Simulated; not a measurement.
**Single-point calculation of NbN**

System: NbN (I4/mmm, 2 atoms in the cell).
Method: DFT PBE, scalar-relativistic, plane waves, PAW, PAW set soft_1, no spin polarisation.

The structure derives from an entry of the Crystallography Open Database.

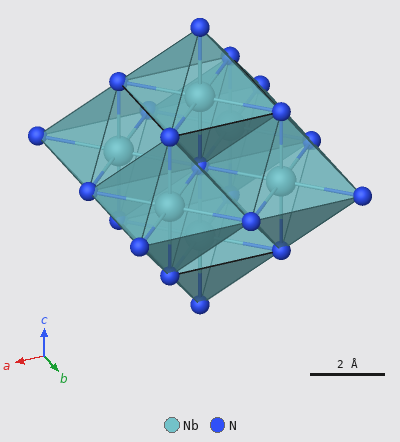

Fig. 1: The input geometry (polyhedral view of the cell 2 times as large as that of the calculation, set on its symmetry axes, seen at an oblique angle; polyhedra are completed across the faces of the cell).

## Input
```yaml
crystal:
  lattice:
    - [0.0, 2.3579785674, 2.1764142177]
    - [2.3579785674, 0.0, 2.1764142177]
    - [2.3579785674, 2.3579785674, 0.0]
  atoms:
    - { symbol: Nb, position: [0.5, 0.5, 0.5] }
    - { symbol: "N", position: [0.0, 0.0, 0.0] }
basis:
  ecutwfc: 520.0
kpoints:
  mp_grid: { grid: [20, 20, 20] }
hamiltonian:
  xc: pbe
  pseudopotentials: { kind: paw, paw: { folder: soft_1 } }
scf:
  occupations: { method: gaussian, width: 0.15 }
output:
  forces: true
  stress: true
  eigenvalues: true
  write_density: true
  write_potential: true
  elf: true
  volumetric_format: npy
```

Run on 1 thread of Arm Neoverse N1, 98 GiB of memory available, shared host.

Launch command:
```bash
dft run input.yaml --threads 1 --pin off --max-ram 2048MiB --backend cpu --events-out ev --progress --plain --runs-dir out
```

## What the program printed
```
Engine: dft, aarch64-unknown-linux-gnu
Pseudopotentials: kind: paw
Pseudopotential: Nb, paw, valence charge 13, recommended cutoff 420 eV (normal), [file]
Pseudopotential: N, paw, valence charge 5, recommended cutoff 420 eV (normal), [file]
Functional definition: PBE
  parameter kappa = 0.804
  parameter beta = 0.06672455060314922
  exchange = pbe_x(kappa = kappa, mu = beta*pi^2/3)
  correlation = pbe_c(beta = beta)
Crystal: 2 atoms, lattice volume = 24.202 Å³
Basis set: ecut = 520 eV, 645 PW (Γ), exchange–correlation on 48×48×50 points (8 copies of the dense FFT grid, shifted against one another)
Bands: 13, of which v1, the nominal top of the filled ones, is band 9 counted from 1 (8 counted from 0)
Symmetry: 16 space group operations
Space group: I4/mmm (ITA 139), of the structure as read, at distance tolerance 2.9e-5 Å
k-points: 641 of 8000
Non-local potential: Nb, projectors of the file, l = 0: 3, l = 1: 2, l = 2: 2, l = 3: 1
Non-local potential: N, projectors of the file, l = 0: 2, l = 1: 2, l = 2: 1
PAW form: soft (Blöchl's): semilocal exchange-correlation on the pseudo side does not see the compensation charge
PAW one-centre angular grid: Nb, 590 points (default); XC on 64 Gauss nodes
PAW one-centre angular grid: N, 110 points (default); XC on 64 Gauss nodes
Initial density: superposition of atomic densities (chi_scale 0.1, normalization cell, long waves kept (reshape's long-wave potential 0.00 eV rms))
Initial wavefunctions: pseudopotential atomic-orbital guess
Functional: x = pbe(κ = 0.804, μ = 0.2195149727645171), c = pbe(β = 0.06672455060314922)
SCF iter   1: F=—  HF=-4938.696018 eV  |F-HF|=—  |Δ(HF+E_count)|=         —  Δρ=9.69e-2  dr2=3.31e0  ethr=3.10e-3  ⟨swp⟩=5.1  Hψ=92561  notcnv=0  defer=9
automatic band count: the SCF goes on with 17 bands, as 13 were too few: the levels above may hold too much charge
preconditioner: auto → none  [metal: Δε(μ)=0.002 eV  Ē_g=14.302 eV  σ=0.150 eV  W_gap=0.01  n_scr=8 (ndim 8)  ℏωp=23.9 eV  f_vac=0.000  D(μ)=1.10/eV (n_scr^D=12)  sad-step TF]
SCF iter   2: F=—  HF=-4938.355225 eV  |F-HF|=—  |Δ(HF+E_count)|=   3.41e-1  Δρ=7.27e-2  dr2=1.90e0  ethr=3.10e-3  ⟨swp⟩=2.0  Hψ=19116  notcnv=0  defer=1318
SCF iter   3: F=—  HF=-4937.927261 eV  |F-HF|=—  |Δ(HF+E_count)|=   4.28e-1  Δρ=1.38e-2  dr2=6.97e-2  ethr=3.10e-3  ⟨swp⟩=2.4  Hψ=15491  notcnv=0  defer=1318
SCF iter   4: F=—  HF=-4937.912997 eV  |F-HF|=—  |Δ(HF+E_count)|=   1.43e-2  Δρ=9.18e-4  dr2=8.67e-5  ethr=3.87e-4  ⟨swp⟩=1.3  Hψ=15507  notcnv=0  defer=1682
SCF iter   5: F=—  HF=-4937.913098 eV  |F-HF|=—  |Δ(HF+E_count)|=   1.01e-4  Δρ=2.28e-4  dr2=9.45e-6  ethr=4.81e-7  ⟨swp⟩=2.0  Hψ=14778  notcnv=0  defer=1682
SCF iter   6: F=—  HF=-4937.913099 eV  |F-HF|=—  |Δ(HF+E_count)|=   1.60e-6  Δρ=3.81e-5  dr2=1.39e-7  ethr=5.25e-8  ⟨swp⟩=2.7  Hψ=14823  notcnv=0  defer=1682
SCF iter   7: F=-4937.913100 eV  HF=-4937.913100 eV  |F-HF|=2.91e-11  |Δ(HF+E_count)|=   1.25e-7  Δρ=4.35e-6  dr2=2.97e-9  ethr=5.56e-10  ⟨swp⟩=11.9  Hψ=68616  notcnv=0
SCF 1 converged in 7 iterations: F = -4937.913100 eV  dr2 = 2.97e-9
  greatest PAW one-centre occupation: 0.998 electrons in one spin orbital (limit 2), on the Nb atom at site 0 (counted from 0), in its partial waves of l = 0
```

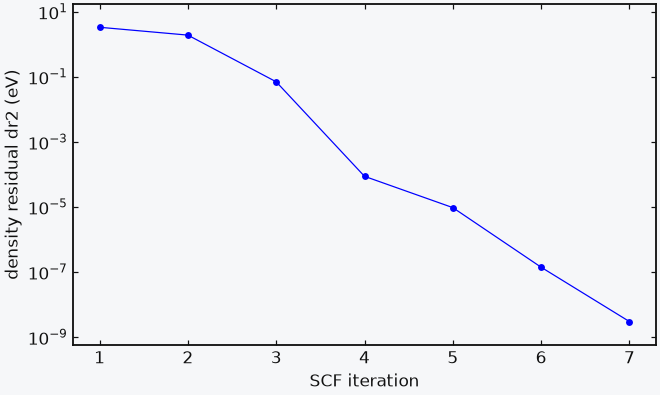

Fig. 2: Convergence of the self-consistent field: density residual dr2 against the SCF iteration. The residual falls at every step.

```
SCF converged after 7 iterations
Free energy (F): -4937.913100 eV
Harris-Foulkes:  -4937.913100 eV  (|F-HF|=2.91e-11)
Internal energy: -4937.899547 eV  (E = F + TS)
E sigma→0 (E₀):  -4937.906323 eV
Entropy (-TS):   -0.013552 eV (-6.776 meV/atom)
Fermi energy:    17.722443 eV
--- Per-component energies (eV) ---
  E_band       = -56.058578
  E_kinetic    = 495.782187
  E_local      = -760.157853  (includes V_loc(G=0)·N_el)
  E_nonlocal   = 128.458755
  E_hartree    = 245.097063
  E_xc         = -223.837796
  E_vxc        = -274.299333  (∫ρ·V_xc dr)
  E_paw        = -3208.943842  (= ΣΔE_a)
  E_vpaw       = -136.036871  (= ΣTr[D̂ρ^β])
  E_aug_tail   = -0.000005  (compensation charges beyond the density's cutoff)
  E_ewald      = -1614.298057
  E_smearing   = -0.013552  (= −TS)
  E_closure    = 0.000000  (closes the sum)
  Σ components = -4937.913100   (vs F -4937.913100, Δ=0.00e0)
--- Forces (eV/Å), atoms counted from 1 ---
  atom   1  Nb     0.00000000     0.00000000     0.00000000
  atom   2  N     -0.00000000     0.00000000     0.00000000
  max |Σ_I F_I| component: 2.37e-29 eV/Å
--- Stress (GPa, compression-positive) ---
      -31.657968       0.000000       0.000000
        0.000000     -31.657968       0.000000
        0.000000       0.000000      -7.089550
  P = ⅓ Tr σ = -23.4685 GPa (-234.685 kbar)
--- Band table (eV; the first three rows and the last of 641) ---
  k-point 0: bands = ["-38.6996", "-14.4715", "-14.4715", "-14.4638", "0.9663", "14.7033", "14.7033", "14.9540", "15.8501", "15.8501", "16.5733", "17.2104", "17.4028", "20.5804", "27.2558", "37.2710", "38.8626"]
  k-point 1: bands = ["-38.6978", "-14.4861", "-14.4740", "-14.4668", "1.0090", "14.4209", "14.4770", "14.7221", "15.9661", "16.0118", "16.6309", "17.4250", "17.6502", "20.7398", "27.3898", "36.9127", "38.4222"]
  k-point 2: bands = ["-38.6925", "-14.5347", "-14.4812", "-14.4690", "1.1341", "13.8043", "14.0062", "14.2337", "16.2043", "16.2909", "16.7556", "17.9656", "18.2550", "21.1718", "27.7627", "36.0042", "37.4989"]
  k-point 640: bands = ["-38.5850", "-15.0166", "-14.7386", "-14.7386", "1.7118", "12.7729", "13.4367", "13.8349", "13.8349", "19.1077", "19.9714", "19.9714", "21.0302", "26.0073", "26.2246", "33.0245", "33.0245"]
```

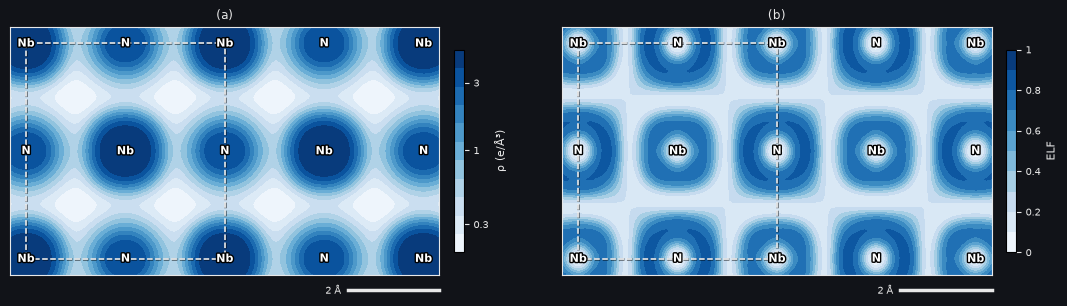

Fig. 3: (a) valence electron density; (b) electron localisation function on the (110) plane of the conventional cell. Atoms in the plane: Nb and N. Nb–N (2.18 Å): the density is about 0.59 e/Å³ at the midpoint; the ELF is about 0.20 at the midpoint; a polar contact without a shared pair, in a metal. Nb–N (2.36 Å): ρ at the midpoint is about 0.39 e/Å³; the ELF is about 0.15 at the midpoint; no shared pair; the contact is polar. Away from the nuclei the density in this plane falls to 0.19 e/Å³ at its lowest. The strong features right at Nb lie inside the PAW spheres (semicore, d or f shells) and say nothing about bonding. Core electrons are frozen (PAW), so the fields are smoothed inside the atomic spheres.

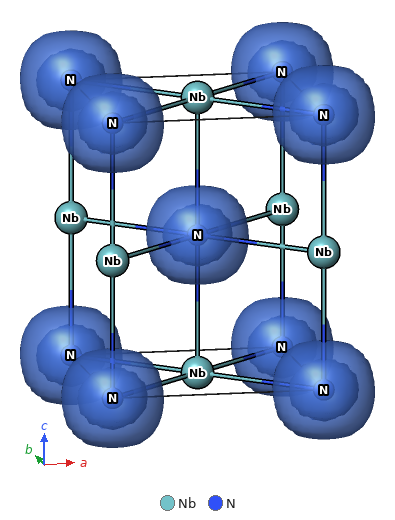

Fig. 4: Isosurface of the electron localisation function at 0.75 (blue), seen slightly off an axis. Core shells and regions of very low density are left out. Sticks mark near contacts. The outline is the cell set on symmetry axes. Profiles from the grid: Nb–N (2.18 Å): the ELF is about 0.20 at the midpoint (no shared pair; the contact is polar). Nb–N (2.36 Å): the ELF is about 0.15 at the midpoint (no shared pair; the contact is polar).

## Summary

```csv
quantity,value
outcome,converged
space group (tolerance 0.01 Å),I4/mmm (139)
electrons treated,18
free energy,−4937.9131 eV
Fermi energy,17.722 eV
gap on the k-point mesh,none (metallic)
pressure,−23.47 GPa
largest force (length of the vector),under 0.001 eV/Å
wall time,41 s
peak memory,0.54 GiB
```
